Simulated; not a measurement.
**Moving the knobs of a GW run on BaIBr (Pnma)**

A base run on BaIBr (Pnma), then changed inputs.

Main program and level: unnamed code; G0W0 on r2SCAN, plane waves, PAW.

## Step 1: The starting structure

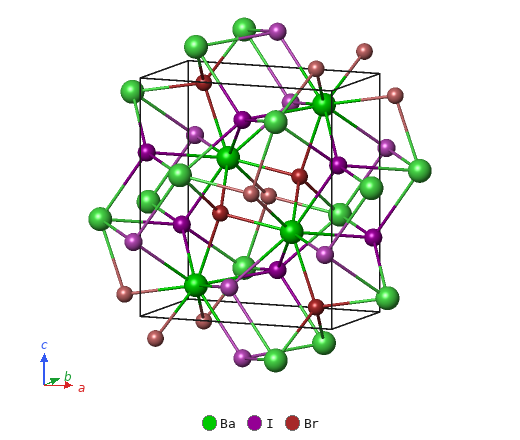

The cell as given, slightly off an axis (barium green, iodine purple, bromine red). Some periodic images of atoms are drawn too.

The cell and positions are those that the Materials Project relaxed with its own functionals (PBE, PBE+U or r2SCAN), kept fixed. Spin-orbit coupling is left out unless a step names it. The default PAW set here is soft_2. Its files were made with PBE.

## Step 2: The base run: 2×2×2 mesh, 638 empty bands, screening to 72 eV

Now the one-shot GW correction: screening in the RPA, then the self-energy of the levels asked for.

input.yaml reads:

```yaml
crystal:
  lattice:
    - [8.81446039, 0.0, 0.0]
    - [0.0, 5.12429103, 0.0]
    - [0.0, 0.0, 10.19167839]
  atoms:
    - { symbol: Ba, position: [0.72882454, 0.25, 0.37513703] }
    - { symbol: Ba, position: [0.27117546, 0.75, 0.62486297] }
    - { symbol: Ba, position: [0.77117546, 0.75, 0.87513703] }
    - { symbol: Ba, position: [0.22882454, 0.25, 0.12486297] }
    - { symbol: I, position: [0.47161056, 0.25, 0.83177655] }
    - { symbol: I, position: [0.52838944, 0.75, 0.16822345] }
    - { symbol: I, position: [0.02838944, 0.75, 0.33177655] }
    - { symbol: I, position: [0.97161056, 0.25, 0.66822345] }
    - { symbol: Br, position: [0.8564719, 0.25, 0.06668585] }
    - { symbol: Br, position: [0.1435281, 0.75, 0.93331415] }
    - { symbol: Br, position: [0.6435281, 0.75, 0.56668585] }
    - { symbol: Br, position: [0.3564719, 0.25, 0.43331415] }
kpoints:
  mp_grid: { grid: [2, 2, 2] }
hamiltonian:
  xc: r2scan
scf:
  occupations: { method: fixed }
gw:
  n_empty_bands: 638
  ecut_chi: 72
  qp_bands: [v2, c2]
  qp_kpoints: band_edges
  screening: { model: contour_deformation }
```

Run with:

```console
$ dft run input.yaml --threads 32 --pin off --max-ram 129024MiB --backend cuda --events-out ev --progress --plain --runs-dir out --devices 1 --max-vram 157GiB
```

Numbers of over 12 decimals in the logs are rounded to 6 here.

What it wrote:

```text
GPUs: using 1 of 1 available (devices: 1).
Engine: dft, aarch64-unknown-linux-gnu
Pseudopotentials: kind: paw
Pseudopotential: Ba, paw, valence charge 10, recommended cutoff 500 eV (meta_gga), Ba.paw
Pseudopotential: I, paw, valence charge 17, recommended cutoff 500 eV (meta_gga), I.paw
Pseudopotential: Br, paw, valence charge 7, recommended cutoff 500 eV (meta_gga), Br.paw
Functional definition: r2SCAN
  parameter k0 = 0.174
  parameter k1 = 0.065
  parameter a1 = 4.9479
  exchange = r2scan_x(k0 = k0, k1 = k1, a1 = a1)
  correlation = r2scan_c
device memory: the entry about to start is reckoned to put 9.0 GiB on a device that reports 182.5 GiB free (of which the cap on the GPU budget leaves the run 157.0 GiB)
GPU FFT provider: cuFFT
GPU libraries: cuBLAS 13.8.1, cuFFT 12.4.0, cuSOLVER 12.3.2
GPU matrix products: emulated (plane waves: as basis.precision tells), large ones in fixed point in workspaces of 1.00 GiB
Crystal: 12 atoms, lattice volume = 460.336 Å³
Basis set: ecut = 500 eV, 11719 PW (Γ), exchange–correlation on 288×160×300 points (64 copies of the dense FFT grid, shifted against one another)
Bands: 82, of which v1, the nominal top of the filled ones, is band 68 counted from 1 (67 counted from 0)
Symmetry: 8 space group operations
Space group: Pnma (ITA 62), of the structure as read, at distance tolerance 7.7e-5 Å
k-points: 8
Non-local potential: Ba, projectors of the file, l = 0: 3, l = 1: 2, l = 2: 2, l = 3: 2
Non-local potential: I, projectors of the file, l = 0: 2, l = 1: 2, l = 2: 2, l = 3: 2
Non-local potential: Br, projectors of the file, l = 0: 2, l = 1: 2, l = 2: 2
PAW form: soft (Blöchl's): semilocal exchange-correlation on the pseudo side does not see the compensation charge
PAW frozen core: Ba, regenerated for the run's functional (the file was generated under x = pbe(κ = 0.804, μ = 0.219515), c = pbe(β = 0.066725))
PAW frozen core: I, regenerated for the run's functional (the file was generated under x = pbe(κ = 0.804, μ = 0.219515), c = pbe(β = 0.066725))
PAW frozen core: Br, regenerated for the run's functional (the file was generated under x = pbe(κ = 0.804, μ = 0.219515), c = pbe(β = 0.066725))
PAW one-centre angular grid: Ba, 302 points (default); XC on 160 Gauss nodes
PAW one-centre angular grid: I, 590 points (default); XC on 160 Gauss nodes
PAW one-centre angular grid: Br, 302 points (default); XC on 160 Gauss nodes
Initial density: superposition of atomic densities (neutral atoms: chi_scale 0, normalization atom), corrected by the library's trained network
Initial wavefunctions: pseudopotential atomic-orbital guess
GPU buffer pool allocated for 216000 grid points (all kernels)
GPU transforms: local potential and band sums: pruned to the plane-wave sphere, on 72×40×75
[...]
NSCF: frozen V_eff on 8 k-points
[...]
device memory: the entry about to start is reckoned to put 16.9 GiB on a device that reports 182.5 GiB free (of which the cap on the GPU budget leaves the run 157.0 GiB)
NSCF: frozen V_eff on 8 k-points
G₀W₀ screening: q 1/8
[... further progress lines ...]
SCF converged after 6 iterations
Free energy (F): -65169.630195 eV
Harris-Foulkes:  -65169.630195 eV  (|F-HF|=2.70e-8)
Internal energy: -65169.630195 eV  (E = F + TS)
E sigma→0 (E₀):  -65169.630195 eV
Fermi energy:    4.740438 eV
--- Per-component energies (eV) ---
  E_band       = -1886.598568
  E_kinetic    = 1964.570161
  E_local      = -10541.157599  (includes V_loc(G=0)·N_el)
  E_nonlocal   = 141.242551
  E_hartree    = 4987.606765
  E_xc         = -2119.995018
  E_vxc        = -1611.887727  (∫ρ·V_xc dr)
  E_paw        = -49444.105305  (= ΣΔE_a)
  E_vpaw       = -1898.571390  (= ΣTr[D̂ρ^β])
  E_aug_tail   = -0.000124  (compensation charges beyond the density's cutoff)
  E_vtau       = 84.007930  (kinetic-family band-sum trace: ∫τ·v_τ [+ j·A + Jᵃ·Aᵃ] dr)
  E_ewald      = -10157.732725
  E_core_change = -0.058899  (= ΣΔE_core)
  E_smearing   = -0.000000  (= −TS)
  E_closure    = 0.000000  (closes the sum)
  Σ components = -65169.630195   (vs F -65169.630195, Δ=0.00e0)
--- Band table (eV; the first three rows and the last of 8) ---
[... rows of the band table ...]
--- G₀W₀: contour deformation, 6 samples at zero and on the imaginary axis and 1 off it, 8 q-points, 638 empty bands' worth ---
  eigenvalues of the whole cell's RPA ε∞ on this k-mesh (on a slab, of 1 + 4πα/V) = 3.3793, 3.3848, 3.4430; static W/v taken at q = 0 is 0.292368
  bands read: the sum over 706 bands ends inside a degenerate multiplet in 2 slots, whose members it reads at an even weight; the widest, k=6: bands 705 to 708 (counted from 1) at 2/4 each
  gw.qp_kpoints: band_edges: 8 of 8 stored k-points solved, in 1 pass; an edge of the gap read off the rows below is read off those points alone
    ik  band        ε_KS         Σx   Σc(E_QP)       V_xc       Z   E_QP_lin       E_QP  E_QP is
     0    67      4.6032   -18.2883     1.9981   -15.4885  0.8066     3.7943     3.8014  root
     0    68      4.7404   -18.0673     1.9251   -15.3401  0.8078     3.9314     3.9384  root
     0    69      8.7294    -5.0611    -3.3665    -8.9736  0.8365     9.2782     9.2755  root
     0    70      9.3711    -5.5308    -3.4986    -9.6477  0.8328     9.9932     9.9894  root
     1    67      4.4843   -18.1802     2.0193   -15.3442  0.8057     3.6601     3.6677  root
     1    68      4.4843   -18.1802     2.0193   -15.3442  0.8057     3.6601     3.6677  root
     1    69      9.2014    -5.4143    -3.4701    -9.4901  0.8325     9.8107     9.8071  root
     1    70      9.2014    -5.4143    -3.4701    -9.4901  0.8325     9.8107     9.8071  root
[...]
7    67      4.3592   -17.7667     1.9983   -14.9226  0.8047     3.5052     3.5134  root
     7    68      4.3592   -17.7667     1.9983   -14.9226  0.8047     3.5052     3.5134  root
     7    69     10.3158    -6.2460    -3.6913   -10.6687  0.8262    11.0530    11.0472  root
     7    70     10.3158    -6.2460    -3.6913   -10.6687  0.8262    11.0530    11.0472  root
```

Wall time 9.1 s (1 × NVIDIA GB200 with 32 threads of Arm Neoverse V2, shared host); peak memory 4.9 GiB.

This step gave:

```yaml
bands_summed: 706
rpa_eps_infinity_on_this_mesh_eigenvalues: 3.379, 3.385, 3.443
plane_waves_in_the_screening_matrix: 629
q_points_in_the_mesh: 8
g0w0_gap_on_the_mesh: 5.337 eV
k_of_the_valence_top: 0, 0, 0
k_of_the_conduction_bottom: 0, 0, 0
starting_gap_on_the_mesh: 3.989 eV
z_at_the_valence_top: 0.8078
z_at_the_conduction_bottom: 0.8365
least_direct_g0w0_gap_on_the_computed_points: 5.337 eV
```

The gap on the mesh goes from 3.99 eV to 5.34 eV, a correction of +1.35 eV. Between the two edge states, bare exchange in place of the xc potential would open the gap by 6.64 eV, and correlation takes back 5.29 eV.

## Step 3: Variant: no symmetry

input.yaml: that of step 2 with these lines changed.

```diff
@@ -18,2 +18,3 @@
     - { symbol: Br, position: [0.3564719, 0.25, 0.43331415] }
+  symmetry: { detect: false }
 kpoints:
@@ -25,4 +26,4 @@
 gw:
-  n_empty_bands: 638
-  ecut_chi: 72
+  n_empty_bands: 485
+  ecut_chi: 60
   qp_bands: [v2, c2]
```

What it wrote:

```text
GPUs: using 1 of 1 available (devices: 1).
[...]
GPU FFT provider: cuFFT
GPU libraries: cuBLAS 13.8.1, cuFFT 12.4.0, cuSOLVER 12.3.2
[...]
Crystal: 12 atoms, lattice volume = 460.336 Å³
Basis set: ecut = 500 eV, 11719 PW (Γ), exchange–correlation on 288×160×300 points (64 copies of the dense FFT grid, shifted against one another)
Bands: 82, of which v1, the nominal top of the filled ones, is band 68 counted from 1 (67 counted from 0)
Symmetry: 1 space group operations
k-points: 8
[...]
GPU buffer pool allocated for 216000 grid points (all kernels)
[...]
SCF iter   1: F=—  HF=-65169.503934 eV  |F-HF|=—  |Δ(HF+E_count)|=         —  Δρ=3.50e-3  dr2=1.03e-1  dr2_τ=2.07e-2  ethr=1.77e-3  ⟨swp⟩=8.4  Hψ=2682  notcnv=0  defer=89
[...]
SCF iter   6: F=-65169.630195 eV  HF=-65169.630195 eV  |F-HF|=2.49e-8  |Δ(HF+E_count)|=   1.53e-6  Δρ=3.98e-6  dr2=6.30e-8  dr2_τ=1.20e-8  ethr=7.35e-11  ⟨swp⟩=17.1  Hψ=4913  notcnv=0
SCF 1 converged in 6 iterations: F = -65169.630195 eV  dr2 = 6.30e-8
[...]
NSCF: frozen V_eff on 8 k-points
[...]
G₀W₀ screening: q 1/8
[... further progress lines ...]
SCF converged after 6 iterations
Free energy (F): -65169.630195 eV
[...]
Internal energy: -65169.630195 eV  (E = F + TS)
E sigma→0 (E₀):  -65169.630195 eV
Fermi energy:    4.740438 eV
[...]
--- Band table (eV; the first three rows and the last of 8) ---
[... rows of the band table ...]
[...]
0    67      4.6032   -18.2883     2.1049   -15.4885  0.8083     3.9029     3.9083  root
     0    68      4.7404   -18.0673     2.0373   -15.3401  0.8094     4.0453     4.0505  root
     0    69      8.7294    -5.0611    -3.3100    -8.9736  0.8371     9.3353     9.3319  root
     0    70      9.3711    -5.5308    -3.4362    -9.6477  0.8334    10.0565    10.0518  root
     1    67      4.4843   -18.1802     2.1240   -15.3442  0.8074     3.7666     3.7723  root
     1    68      4.4843   -18.1802     2.1240   -15.3442  0.8074     3.7666     3.7723  root
     1    69      9.2014    -5.4143    -3.4080    -9.4901  0.8332     9.8736     9.8691  root
     1    70      9.2014    -5.4143    -3.4080    -9.4901  0.8332     9.8736     9.8691  root
[...]
7    67      4.3592   -17.7667     2.1025   -14.9226  0.8062     3.6113     3.6177  root
     7    68      4.3592   -17.7667     2.1025   -14.9226  0.8062     3.6113     3.6177  root
     7    69     10.3158    -6.2460    -3.6171   -10.6687  0.8270    11.1286    11.1214  root
     7    70     10.3158    -6.2460    -3.6171   -10.6687  0.8270    11.1286    11.1214  root
```

The job ended after 7.8 s (1 × NVIDIA GB200 with 32 threads; peak memory 4.2 GiB; 33 s of CPU time).

The G0W0 gap on the mesh is 5.281 eV.

Against the base:

```csv
setting,base,variant
empty bands,638,485
screening cutoff (eV),72,60
symmetry detection,-,false
```

```csv
quantity,variant,base
starting gap on the mesh,3.989,3.989
G0W0 gap on the mesh,5.281,5.337
least direct G0W0 gap on the computed points,5.281,5.337
Z at the valence top,0.809,0.808
Z at the conduction bottom,0.837,0.837
```

## Step 4: What came out

```
base        : 5.34 eV, 9.1 s
no symmetry : 5.28 eV, 7.8 s
```

**Reading.** No symmetry: the gap moves by −0.06 eV. The variant differs from the base in empty bands, screening cutoff and symmetry detection together, so the change can't be laid to one of them. Symmetry itself changes the cost, not the physics. All runs here use a coarse mesh and modest cutoffs; they test settings and are not final values. The 2×2×2 mesh is coarse for this cell (its supercell is 10 Å along the shortest edge). The RPA ε∞ on it, from the r2SCAN start, is 3.38 and 3.44; such meshes misread the long-range screening, most where the gap is narrow. The many-body steps are scalar-relativistic: spin-orbit coupling is not in them.

[Paths, hosts, dates, memory and timing lines, banners, echoed tables and standing remarks are left out of the program output.]

[Logs are printed without paths, hosts, clocks, repeated set-up lines and the standing remarks that a program may print on its own settings, such as how far it seeks lower states.]

[Runs of the session that timed out or met a known fault of the program may be left out.]

[Cells called generated may have been cut or substituted from an entry of the Crystallography Open Database or the Materials Project.]

[Hosts, paths, dates, database ids (printed as entryN), source tags and the programs' standing remarks are cut or masked in the printed files.]
